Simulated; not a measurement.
# GaBO3 (R-3c): the host for defect calculations, part 2 of 3

Aim: the runs on the perfect crystal GaBO3 (R-3c) that a defect calculation needs first.

Plane-wave PAW DFT, PBEsol; relaxation of the host's cell and atoms (the session's first sound run).

So far. Step 3 (Dielectric tensors of the host): The principal values of the electronic dielectric tensor are 3.48, 3.90 and 3.90. The principal values of the static dielectric tensor are 10.39, 10.39 and 11.08.

## Step 5: Self-consistent run

This step: plane-wave PAW DFT, PBEsol; single point of the defect-free supercell, a test of its k-points.

System of this step: GaBO3 (R-3c). The cell holds 80 atoms: 16 Ga, 16 B and 48 O. Its edges and angles: a = 10.832 Å, b = 10.832 Å, c = 10.832 Å, α = 50.1°, β = 50.1°, γ = 50.1°.

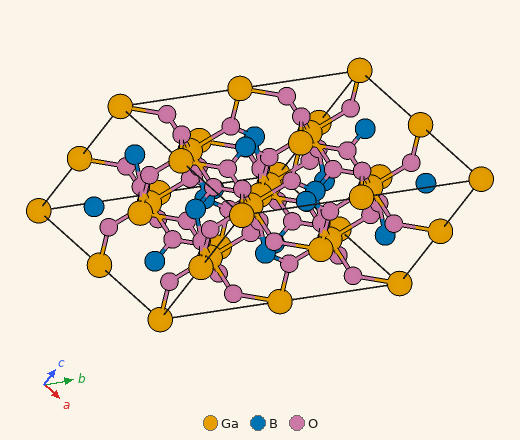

The cell of this step (gallium orange, boron blue, oxygen pink). Bonds to atoms that aren't drawn are left out. Some periodic images of atoms are drawn too.

File pristine.sampling/input.yaml:

```yaml
crystal:
  lattice:
    - [4.584904614, 2.6470959131, 9.4498453324]
    - [-4.584904614, 2.6470959131, 9.4498453324]
    - [0.0, -5.2941918261, 9.4498453324]
  atoms:
    - { symbol: Ga, position: [0.25, 0.25, 0.25] }
    - { symbol: Ga, position: [0.0, 0.0, 0.0] }
    - { symbol: B, position: [0.125, 0.125, 0.125] }
    - { symbol: B, position: [0.375, 0.375, 0.375] }
    - { symbol: O, position: [0.474461536, 0.275538464, 0.125] }
    - { symbol: O, position: [0.125, 0.474461536, 0.275538464] }
    - { symbol: O, position: [0.275538464, 0.125, 0.474461536] }
    - { symbol: O, position: [0.375, 0.025538464, 0.224461536] }
    - { symbol: O, position: [0.224461536, 0.375, 0.025538464] }
    - { symbol: O, position: [0.025538464, 0.224461536, 0.375] }
    - { symbol: Ga, position: [0.25, 0.25, 0.75] }
    - { symbol: Ga, position: [0.0, 0.0, 0.5] }
    - { symbol: B, position: [0.125, 0.125, 0.625] }
    - { symbol: B, position: [0.375, 0.375, 0.875] }
    - { symbol: O, position: [0.474461536, 0.275538464, 0.625] }
    - { symbol: O, position: [0.125, 0.474461536, 0.775538464] }
    - { symbol: O, position: [0.275538464, 0.125, 0.974461536] }
    - { symbol: O, position: [0.375, 0.025538464, 0.724461536] }
    - { symbol: O, position: [0.224461536, 0.375, 0.525538464] }
    - { symbol: O, position: [0.025538464, 0.224461536, 0.875] }
    - { symbol: Ga, position: [0.25, 0.75, 0.25] }
    - { symbol: Ga, position: [0.0, 0.5, 0.0] }
    - { symbol: B, position: [0.125, 0.625, 0.125] }
    - { symbol: B, position: [0.375, 0.875, 0.375] }
    - { symbol: O, position: [0.474461536, 0.775538464, 0.125] }
    - { symbol: O, position: [0.125, 0.974461536, 0.275538464] }
    - { symbol: O, position: [0.275538464, 0.625, 0.474461536] }
    - { symbol: O, position: [0.375, 0.525538464, 0.224461536] }
    - { symbol: O, position: [0.224461536, 0.875, 0.025538464] }
    - { symbol: O, position: [0.025538464, 0.724461536, 0.375] }
    - { symbol: Ga, position: [0.25, 0.75, 0.75] }
    - { symbol: Ga, position: [0.0, 0.5, 0.5] }
    - { symbol: B, position: [0.125, 0.625, 0.625] }
    - { symbol: B, position: [0.375, 0.875, 0.875] }
    - { symbol: O, position: [0.474461536, 0.775538464, 0.625] }
    - { symbol: O, position: [0.125, 0.974461536, 0.775538464] }
    - { symbol: O, position: [0.275538464, 0.625, 0.974461536] }
    - { symbol: O, position: [0.375, 0.525538464, 0.724461536] }
    - { symbol: O, position: [0.224461536, 0.875, 0.525538464] }
    - { symbol: O, position: [0.025538464, 0.724461536, 0.875] }
    - { symbol: Ga, position: [0.75, 0.25, 0.25] }
    - { symbol: Ga, position: [0.5, 0.0, 0.0] }
    - { symbol: B, position: [0.625, 0.125, 0.125] }
    - { symbol: B, position: [0.875, 0.375, 0.375] }
    - { symbol: O, position: [0.974461536, 0.275538464, 0.125] }
    - { symbol: O, position: [0.625, 0.474461536, 0.275538464] }
    - { symbol: O, position: [0.775538464, 0.125, 0.474461536] }
    - { symbol: O, position: [0.875, 0.025538464, 0.224461536] }
    - { symbol: O, position: [0.724461536, 0.375, 0.025538464] }
    - { symbol: O, position: [0.525538464, 0.224461536, 0.375] }
    - { symbol: Ga, position: [0.75, 0.25, 0.75] }
    - { symbol: Ga, position: [0.5, 0.0, 0.5] }
    - { symbol: B, position: [0.625, 0.125, 0.625] }
    - { symbol: B, position: [0.875, 0.375, 0.875] }
    - { symbol: O, position: [0.974461536, 0.275538464, 0.625] }
    - { symbol: O, position: [0.625, 0.474461536, 0.775538464] }
    - { symbol: O, position: [0.775538464, 0.125, 0.974461536] }
    - { symbol: O, position: [0.875, 0.025538464, 0.724461536] }
    - { symbol: O, position: [0.724461536, 0.375, 0.525538464] }
    - { symbol: O, position: [0.525538464, 0.224461536, 0.875] }
    - { symbol: Ga, position: [0.75, 0.75, 0.25] }
    - { symbol: Ga, position: [0.5, 0.5, 0.0] }
    - { symbol: B, position: [0.625, 0.625, 0.125] }
    - { symbol: B, position: [0.875, 0.875, 0.375] }
    - { symbol: O, position: [0.974461536, 0.775538464, 0.125] }
    - { symbol: O, position: [0.625, 0.974461536, 0.275538464] }
    - { symbol: O, position: [0.775538464, 0.625, 0.474461536] }
    - { symbol: O, position: [0.875, 0.525538464, 0.224461536] }
    - { symbol: O, position: [0.724461536, 0.875, 0.025538464] }
    - { symbol: O, position: [0.525538464, 0.724461536, 0.375] }
    - { symbol: Ga, position: [0.75, 0.75, 0.75] }
    - { symbol: Ga, position: [0.5, 0.5, 0.5] }
    - { symbol: B, position: [0.625, 0.625, 0.625] }
    - { symbol: B, position: [0.875, 0.875, 0.875] }
    - { symbol: O, position: [0.974461536, 0.775538464, 0.625] }
    - { symbol: O, position: [0.625, 0.974461536, 0.775538464] }
    - { symbol: O, position: [0.775538464, 0.625, 0.974461536] }
    - { symbol: O, position: [0.875, 0.525538464, 0.724461536] }
    - { symbol: O, position: [0.724461536, 0.875, 0.525538464] }
    - { symbol: O, position: [0.525538464, 0.724461536, 0.875] }
basis:
  ecutwfc: 420
  xc_grid: 2
hamiltonian:
  xc: pbesol
kpoints:
  mp_grid: { grid: [1, 1, 1], shift: [0.25, 0.25, 0.25] }
scf:
  occupations: { method: fermi_dirac, width: 0.01 }
  max_iter: 80
```

The run is started by

```sh
$ dft run input.yaml --threads 4 --pin off --max-ram 14131MiB --backend cpu --events-out ev --progress --plain --runs-dir out
```

Numbers of over 12 decimals in the logs are rounded to 6 here.

What it wrote:

```text
[...]
Crystal: 80 atoms, lattice volume = 688.139 Å³
Basis set: ecut = 420 eV, 13447 PW (Γ), exchange–correlation on 150×150×150 points (8 copies of the dense FFT grid, shifted against one another)
Bands: 352, of which v1, the nominal top of the filled ones, is band 272 counted from 1 (271 counted from 0)
Symmetry: 96 space group operations
[...]
k-points: 1
[...]
SCF iter   1: F=—  HF=-89307.012589 eV  |F-HF|=—  |Δ(HF+E_count)|=         —  Δρ=1.48e-2  dr2=1.09e0  ethr=1.77e-3  ⟨swp⟩=6.0  Hψ=1363  notcnv=0  defer=11
[...]
SCF iter   7: F=-89306.694759 eV  HF=-89306.694759 eV  |F-HF|=2.30e-9  |Δ(HF+E_count)|=   1.07e-6  Δρ=2.40e-6  dr2=3.78e-8  ethr=1.26e-10  ⟨swp⟩=3.0  Hψ=739  notcnv=0
SCF 1 converged in 7 iterations: F = -89306.694759 eV  dr2 = 3.78e-8
[...]
SCF converged after 7 iterations
Free energy (F): -89306.694759 eV
[...]
Internal energy: -89306.694759 eV  (E = F + TS)
E sigma→0 (E₀):  -89306.694759 eV
Fermi energy:    9.712103 eV
[...]
```

It took 5.8 s on 4 threads of Arm Neoverse V1, shared host; peak memory 1.6 GiB; 21 s of CPU time.

This step gave:

```
energy over dense mesh : 0.01074 eV/atom
```

## Step 6: Defect free supercell relaxed from its symmetric sites

This cell, the one that will hold the defects, is built from the relaxed host. Its coarser k-points can move the atoms a little, so it is relaxed from the symmetric sites, as the reference for the test of stability.

This step: plane-wave PAW DFT, PBEsol; relaxation of the defect-free supercell from its symmetric sites.

pristine.symmetric/input.yaml, as its differences from pristine.sampling/input.yaml of step 5:

```diff
@@ -96 +96,12 @@
   max_iter: 80
+output:
+  forces: true
+relax:
+  f_tol: 0.01
+  max_steps: 60
+  escape_saddle: false
+checkpoint:
+  write: "../pristine.symmetric.run"
+  compress: false
+  write_wavefunctions: false
+  write_every: 100000
```

What it wrote:

```text
[...]
Crystal: 80 atoms, lattice volume = 688.139 Å³
Basis set: ecut = 420 eV, 13447 PW (Γ), exchange–correlation on 150×150×150 points (8 copies of the dense FFT grid, shifted against one another)
Bands: 352, of which v1, the nominal top of the filled ones, is band 272 counted from 1 (271 counted from 0)
Symmetry: 96 space group operations
[...]
k-points: 1
[...]
SCF iter   1: F=—  HF=-89307.012590 eV  |F-HF|=—  |Δ(HF+E_count)|=         —  Δρ=1.48e-2  dr2=1.09e0  ethr=1.77e-3  ⟨swp⟩=6.0  Hψ=1363  notcnv=0  defer=11
[...]
SCF iter   6: F=-89306.694758 eV  HF=-89306.694757 eV  |F-HF|=7.47e-7  |Δ(HF+E_count)|=   4.21e-5  Δρ=1.93e-5  dr2=1.63e-6  ethr=4.60e-10  ⟨swp⟩=2.0  Hψ=1167  notcnv=0
SCF 1 converged in 6 iterations: F = -89306.694758 eV  dr2 = 1.63e-6
[...]
relax step   1: F+E_penalty+E_count = -89306.69475821 eV  Δ(F+E_penalty+E_count) = +0.000e0 eV  max|allowed force component| = 3.918e-2 eV/Å  Δτ_max = 0.0000 Å  (6 SCF iters, dr2 threshold 2.50e-6 eV, accepted)
[...]
relax step   2: F+E_penalty+E_count = -89306.69538410 eV  Δ(F+E_penalty+E_count) = -6.259e-4 eV  max|allowed force component| = 1.600e-2 eV/Å  Δτ_max = 0.0005 Å  (5 SCF iters, accepted)
SCF iter   1: F=—  HF=-89306.694625 eV  |F-HF|=—  |Δ(HF+E_count)|=         —  Δρ=8.29e-5  dr2=5.05e-5  ethr=8.70e-8  ⟨swp⟩=4.0  Hψ=712  notcnv=0  defer=74
[...]
SCF iter   4: F=-89306.695509 eV  HF=-89306.695509 eV  |F-HF|=3.90e-9  |Δ(HF+E_count)|=   1.66e-7  Δρ=2.69e-6  dr2=1.64e-8  ethr=1.84e-11  ⟨swp⟩=4.0  Hψ=1103  notcnv=0
SCF 3 converged in 4 iterations: F = -89306.695509 eV  dr2 = 1.64e-8
relax step   3: F+E_penalty+E_count = -89306.69550862 eV  Δ(F+E_penalty+E_count) = -1.245e-4 eV  max|allowed force component| = 7.082e-5 eV/Å  Δτ_max = 0.0003 Å  (4 SCF iters, accepted)
SCF converged after 4 iterations
Free energy (F): -89306.695509 eV
[...]
Internal energy: -89306.695509 eV  (E = F + TS)
E sigma→0 (E₀):  -89306.695509 eV
Fermi energy:    9.714042 eV
[...]
--- Forces (eV/Å), atoms counted from 1 ---
  atom   1  Ga     0.00000000     0.00000000    -0.00000000
  atom   2  Ga    -0.00000000     0.00000000     0.00000000
  atom   3  B     -0.00000000     0.00000000    -0.00000000
  atom   4  B      0.00000000    -0.00000000     0.00000000
  atom   5  O      0.00007082    -0.00000000     0.00000000
  atom   6  O     -0.00003541     0.00006133    -0.00000000
  atom   7  O     -0.00003541    -0.00006133     0.00000000
  atom   8  O      0.00003541    -0.00006133     0.00000000
  atom   9  O      0.00003541     0.00006133    -0.00000000
  atom  10  O     -0.00007082    -0.00000000     0.00000000
  atom  11  Ga     0.00000000     0.00000000     0.00000000
  atom  12  Ga     0.00000000     0.00000000     0.00000000
  atom  13  B      0.00000000    -0.00000000    -0.00000000
  atom  14  B     -0.00000000     0.00000000     0.00000000
  atom  15  O      0.00007082    -0.00000000     0.00000000
  atom  16  O     -0.00003541     0.00006133    -0.00000000
  atom  17  O     -0.00003541    -0.00006133     0.00000000
  atom  18  O      0.00003541    -0.00006133     0.00000000
  atom  19  O      0.00003541     0.00006133    -0.00000000
  atom  20  O     -0.00007082    -0.00000000     0.00000000
  atom  21  Ga     0.00000000    -0.00000000     0.00000000
  atom  22  Ga    -0.00000000    -0.00000000    -0.00000000
  atom  23  B     -0.00000000     0.00000000    -0.00000000
  atom  24  B     -0.00000000     0.00000000    -0.00000000
  atom  25  O      0.00007082     0.00000000    -0.00000000
  atom  26  O     -0.00003541     0.00006133    -0.00000000
  atom  27  O     -0.00003541    -0.00006133     0.00000000
  atom  28  O      0.00003541    -0.00006133     0.00000000
  atom  29  O      0.00003541     0.00006133    -0.00000000
  atom  30  O     -0.00007082    -0.00000000    -0.00000000
  atom  31  Ga     0.00000000    -0.00000000    -0.00000000
  atom  32  Ga    -0.00000000     0.00000000    -0.00000000
  atom  33  B      0.00000000     0.00000000    -0.00000000
  atom  34  B     -0.00000000     0.00000000    -0.00000000
  atom  35  O      0.00007082     0.00000000    -0.00000000
  atom  36  O     -0.00003541     0.00006133    -0.00000000
  atom  37  O     -0.00003541    -0.00006133     0.00000000
  atom  38  O      0.00003541    -0.00006133     0.00000000
  atom  39  O      0.00003541     0.00006133    -0.00000000
  atom  40  O     -0.00007082     0.00000000     0.00000000
[...]
atom  69  O      0.00003541     0.00006133    -0.00000000
  atom  70  O     -0.00007082     0.00000000    -0.00000000
  atom  71  Ga     0.00000000     0.00000000     0.00000000
  atom  72  Ga     0.00000000     0.00000000    -0.00000000
  atom  73  B     -0.00000000     0.00000000     0.00000000
  atom  74  B      0.00000000    -0.00000000     0.00000000
  atom  75  O      0.00007082     0.00000000    -0.00000000
  atom  76  O     -0.00003541     0.00006133    -0.00000000
  atom  77  O     -0.00003541    -0.00006133     0.00000000
  atom  78  O      0.00003541    -0.00006133     0.00000000
  atom  79  O      0.00003541     0.00006133    -0.00000000
  atom  80  O     -0.00007082     0.00000000     0.00000000
  max |Σ_I F_I| component: 4.07e-19 eV/Å
--- Relaxed structure (3 steps of the walk, 3 accepted, 0 SCFs on fresh bases) ---
  F+E_penalty+E_count = -89306.69550862 eV   max|allowed force component| = 7.082e-5 eV/Å
  atoms:
    - { symbol: Ga, position: [0.250000, 0.250000, 0.25] }
    - { symbol: Ga, position: [0, 0, 0] }
    - { symbol: B, position: [0.125000, 0.125000, 0.125] }
    - { symbol: B, position: [0.375000, 0.375000, 0.375] }
    - { symbol: O, position: [0.474375, 0.275625, 0.125000] }
    - { symbol: O, position: [0.125000, 0.474375, 0.275625] }
    - { symbol: O, position: [0.275625, 0.125000, 0.474375] }
    - { symbol: O, position: [0.375000, 0.025625, 0.224375] }
    - { symbol: O, position: [0.224375, 0.375000, 0.025625] }
    - { symbol: O, position: [0.025625, 0.224375, 0.375] }
    - { symbol: Ga, position: [0.250000, 0.250000, 0.75] }
    - { symbol: Ga, position: [0.0, 0.0, 0.5] }
    - { symbol: B, position: [0.125000, 0.125000, 0.625] }
    - { symbol: B, position: [0.375000, 0.375000, 0.875] }
    - { symbol: O, position: [0.474375, 0.275625, 0.625] }
    - { symbol: O, position: [0.125000, 0.474375, 0.775625] }
    - { symbol: O, position: [0.275625, 0.125000, 0.974375] }
    - { symbol: O, position: [0.375, 0.025625, 0.724375] }
    - { symbol: O, position: [0.224375, 0.375000, 0.525625] }
    - { symbol: O, position: [0.025625, 0.224375, 0.875] }
    - { symbol: Ga, position: [0.250000, 0.75, 0.250000] }
    - { symbol: Ga, position: [0.0, 0.5, 0.0] }
    - { symbol: B, position: [0.125, 0.625, 0.125000] }
    - { symbol: B, position: [0.375000, 0.875, 0.375] }
    - { symbol: O, position: [0.474375, 0.775625, 0.125000] }
    - { symbol: O, position: [0.125000, 0.974375, 0.275625] }
    - { symbol: O, position: [0.275625, 0.625000, 0.474375] }
    - { symbol: O, position: [0.375, 0.525625, 0.224375] }
    - { symbol: O, position: [0.224375, 0.875000, 0.025625] }
    - { symbol: O, position: [0.025625, 0.724375, 0.375] }
    - { symbol: Ga, position: [0.250000, 0.75, 0.750000] }
    - { symbol: Ga, position: [0.0, 0.5, 0.5] }
    - { symbol: B, position: [0.125000, 0.625, 0.625] }
    - { symbol: B, position: [0.375, 0.875, 0.875] }
    - { symbol: O, position: [0.474375, 0.775625, 0.625] }
    - { symbol: O, position: [0.125000, 0.974375, 0.775625] }
    - { symbol: O, position: [0.275625, 0.625000, 0.974375] }
    - { symbol: O, position: [0.375000, 0.525625, 0.724375] }
    - { symbol: O, position: [0.224375, 0.875, 0.525625] }
    - { symbol: O, position: [0.025625, 0.724375, 0.875] }
    - { symbol: Ga, position: [0.75, 0.250000, 0.250000] }
    - { symbol: Ga, position: [0.5, 0.0, 0.0] }
    - { symbol: B, position: [0.625, 0.125, 0.125000] }
    - { symbol: B, position: [0.875, 0.375000, 0.375] }
    - { symbol: O, position: [0.974375, 0.275625, 0.125] }
    - { symbol: O, position: [0.625, 0.474375, 0.275625] }
    - { symbol: O, position: [0.775625, 0.125, 0.474375] }
    - { symbol: O, position: [0.875, 0.025625, 0.224375] }
    - { symbol: O, position: [0.724375, 0.375, 0.025625] }
    - { symbol: O, position: [0.525625, 0.224375, 0.375000] }
    - { symbol: Ga, position: [0.75, 0.250000, 0.750000] }
    - { symbol: Ga, position: [0.5, 0.0, 0.5] }
    - { symbol: B, position: [0.625, 0.125000, 0.625] }
    - { symbol: B, position: [0.875, 0.375, 0.875] }
    - { symbol: O, position: [0.974375, 0.275625, 0.625] }
    - { symbol: O, position: [0.625000, 0.474375, 0.775625] }
    - { symbol: O, position: [0.775625, 0.125000, 0.974375] }
    - { symbol: O, position: [0.875, 0.025625, 0.724375] }
    - { symbol: O, position: [0.724375, 0.375000, 0.525625] }
    - { symbol: O, position: [0.525625, 0.224375, 0.875] }
    - { symbol: Ga, position: [0.75, 0.75, 0.250000] }
    - { symbol: Ga, position: [0.5, 0.5, 0.0] }
    - { symbol: B, position: [0.625, 0.625, 0.125000] }
    - { symbol: B, position: [0.875000, 0.875000, 0.375000] }
    - { symbol: O, position: [0.974375, 0.775625, 0.125000] }
    - { symbol: O, position: [0.625, 0.974375, 0.275625] }
    - { symbol: O, position: [0.775625, 0.625000, 0.474375] }
    - { symbol: O, position: [0.875, 0.525625, 0.224375] }
    - { symbol: O, position: [0.724375, 0.875000, 0.025625] }
    - { symbol: O, position: [0.525625, 0.724375, 0.375] }
    - { symbol: Ga, position: [0.750000, 0.750000, 0.75] }
    - { symbol: Ga, position: [0.500000, 0.500000, 0.5] }
    - { symbol: B, position: [0.625, 0.625, 0.625] }
    - { symbol: B, position: [0.875000, 0.875000, 0.875000] }
    - { symbol: O, position: [0.974375, 0.775625, 0.625000] }
    - { symbol: O, position: [0.625, 0.974375, 0.775625] }
    - { symbol: O, position: [0.775625, 0.625, 0.974375] }
    - { symbol: O, position: [0.875000, 0.525625, 0.724375] }
    - { symbol: O, position: [0.724375, 0.875, 0.525625] }
    - { symbol: O, position: [0.525625, 0.724375, 0.875] }
```

The job ended after 17 s (4 threads; peak memory 1.6 GiB; 64 s of CPU time).

Hardly anything moved in the relaxation; the energy changed by under 0.2 meV an atom.

(Continued in part 3 of 3.)

[Logs are printed without paths, hosts, clocks, repeated set-up lines and the standing remarks that a program may print on its own settings, such as how far it seeks lower states.]

[Hosts, paths, dates, database ids (printed as entryN), source tags and the programs' standing remarks are cut or masked in the printed files.]

[Runs of the host that timed out are not shown.]

[For some hosts the program warned that the k-mesh of the response run may be too coarse for force constants and the static dielectric constant; such warnings are not always shown.]
